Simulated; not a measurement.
# CdSe: infrared lines

Cadmoselite (CdSe, space group P6₃mc, No. 186), a = 4.248 Å and c = 6.941 Å. The modes were computed with LDA by linear response (a plane-wave cutoff of 420 eV and 9 × 9 × 6 k-points), at the computed lattice constants. Each line is drawn with a width of 6 cm⁻¹, chosen for the plot; the lines are those of transverse modes, and the longitudinal ones of polar modes lie higher.

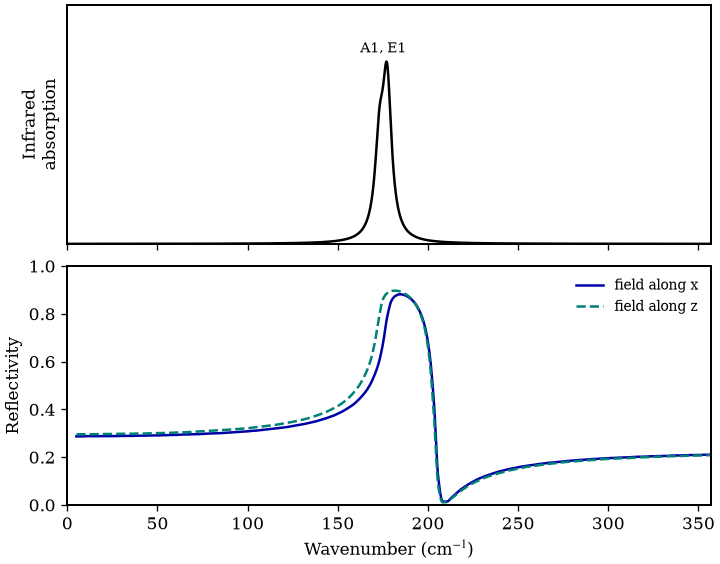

The primitive cell has four atoms, so there are 9 optical modes at the zone centre; they fall on six frequencies. In the infrared spectrum the E1 mode at 177.3 cm⁻¹ is the strongest. With the field along x more than 80 % of the light is reflected from about 180 to 195 cm⁻¹: the reststrahlen band. The reflectivity treats each mode as an oscillator whose damping is assumed to be 2 % of its frequency.

Run time: 3.2 min on 8 threads of Intel Xeon at 2.70GHz, shared host (DFPT phonons, LDA, CdSe, 4 atoms, k-mesh 9×9×6, cutoff 420 eV).
